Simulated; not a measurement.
# WS₂: electron bands

Two layers of WS₂, with a = 3.153 Å in the plane. These bands were calculated with the PBE functional and spin–orbit coupling (a plane-wave cutoff of 420 eV and 12 × 12 × 1 k-points). Dots are the computed points. Zero is the top of the valence band.

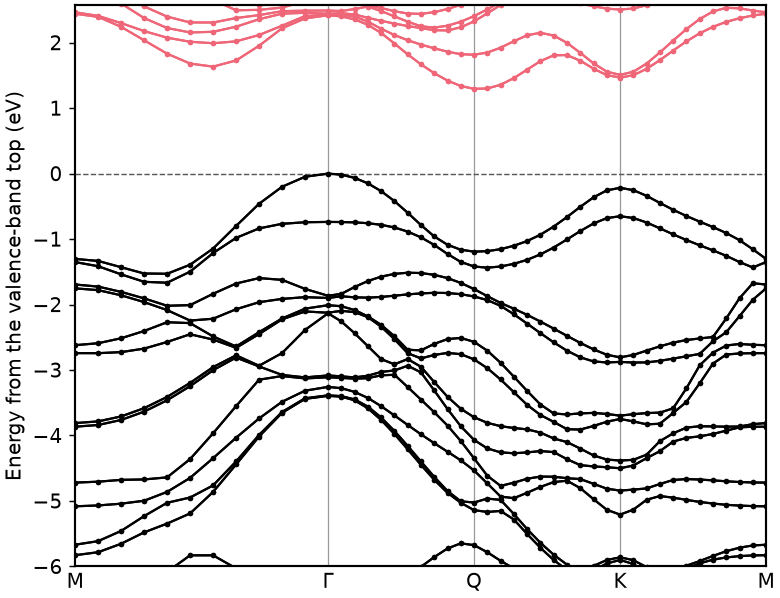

Along this path the valence-band top lies at Γ and the conduction-band bottom at Q. The gap between them is 1.29 eV and indirect; the smallest vertical gap is 1.68 eV, at K. Gaps from PBE tend to fall short of measured ones, often by a third or more.

```
point  highest filled (eV)  lowest empty (eV)  difference (eV)
    M                −1.30               2.44             3.75
    Γ                 0.00               2.42             2.42
    Q                −1.19               1.29             2.49
    K                −0.22               1.47             1.68
```

Run time: 2.8 min on 4 threads of AMD EPYC 7R43 (Zen 3), shared host (SCF and bands, PBE+D3(BJ), spin-orbit, WS2, 6 atoms, k-mesh 12×12×1, cutoff 420 eV).
